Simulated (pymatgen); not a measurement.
# Diffraction lines of Ba₂CuWO₆

Ba₂CuWO₆ (space group I4/m, No. 87), a = 5.564 Å and c = 8.636 Å. What is shown is a simulation from the crystal structure: neutrons of 1.622 Å, from 10° to 70°, kinematic theory, the atoms at rest. Lines under 0.5 % of the strongest are left out.

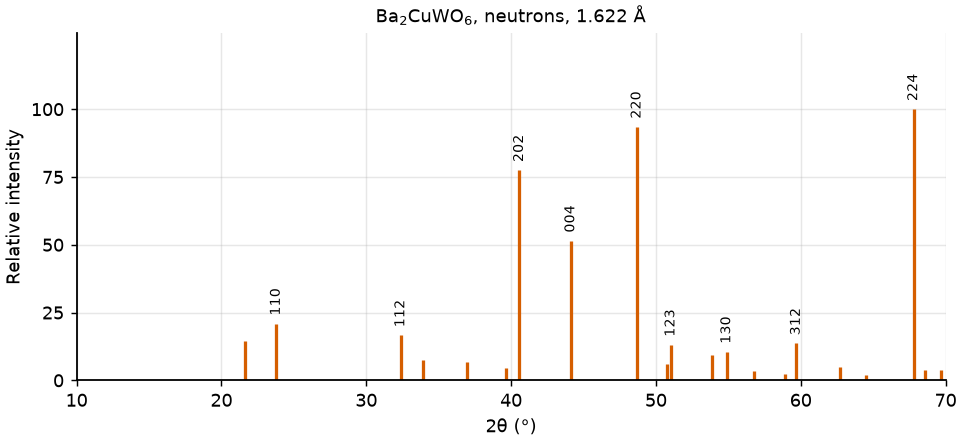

The strongest line is (224) at 2θ = 67.80°, which by Bragg's law belongs to a spacing of 1.454 Å. The next strongest, (220) at 48.69°, reaches 94 % of it. For every line h + k + l is even: the cell is body-centred, and the other reflections cancel. The lines (002), (004) and (006) are orders of reflection by the same planes, stacked along the long c axis.

The nine strongest lines:

| 2θ (°) | d (Å) | hkl | planes | relative intensity |
| --- | --- | --- | --- | --- |
| 21.65 | 4.318 | 002 | 2 | 14 |
| 23.79 | 3.934 | 110 | 4 | 21 |
| 32.38 | 2.908 | 112 | 8 | 17 |
| 40.58 | 2.339 | 202 | 8 | 78 |
| 44.13 | 2.159 | 004 | 2 | 52 |
| 48.69 | 1.967 | 220 | 4 | 94 |
| 51.04 | 1.883 | 123 | 16 | 13 |
| 59.70 | 1.629 | 312 | 16 | 14 |
| 67.80 | 1.454 | 224 | 8 | 100 |

The run (pymatgen, neutron powder pattern, Ba2CuWO6) took 1.7 s on 1 thread of Arm Neoverse V1, shared host.
